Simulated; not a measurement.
# Electronic density of states of MoTe₂

MoTe₂, hexagonal, space group P6₃/mmc (No. 194), a = 3.518 Å and c = 13.974 Å. Calculated with the PBEsol functional (a plane-wave cutoff of 420 eV and 12 × 12 × 2 k-points); the density of states was taken on 18 × 18 × 4 k-points. Zero is the top of the valence band. Much of the empty weight without a curve is what the projection leaves unassigned; the run counts them as Mo 5p, though other empty shells have a part in them.

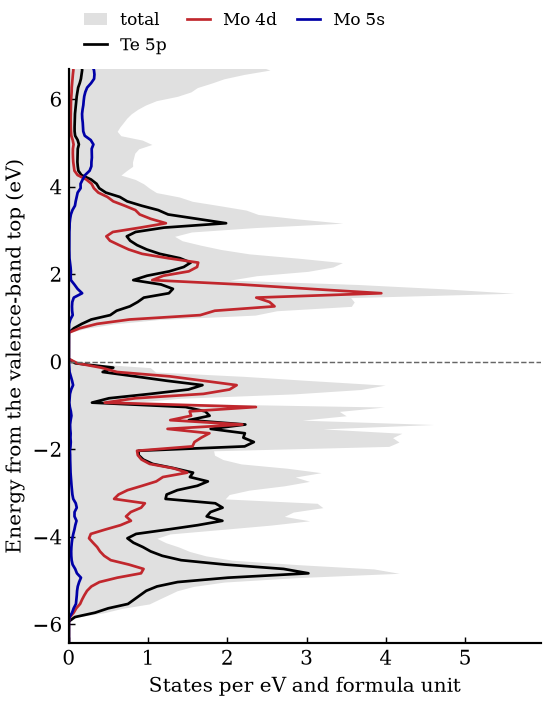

The uppermost 1 eV of the filled states is a mix of Mo 4d (55 %) and Te 5p (40 %). Above the gap of 0.7 eV, the first 1.5 eV of empty states are mainly Mo 4d (63 %) with Te 5p (29 %). The upper valence band spans 5.8 eV and holds 14 electrons per formula unit. The tallest filled peak in the plot stands near −1.4 eV and is a mix of Te 5p (52 %) and Mo 4d (43 %).

PBEsol as a rule gives too small a gap. The run has no spin–orbit coupling, which matters for Te.

The run (SCF, bands and DOS, PBEsol, Te2Mo, 6 atoms, k-mesh 12×12×2, cutoff 420 eV, dense mesh 18×18×4) took 26 s on 4 threads of Arm Neoverse V2, shared host.
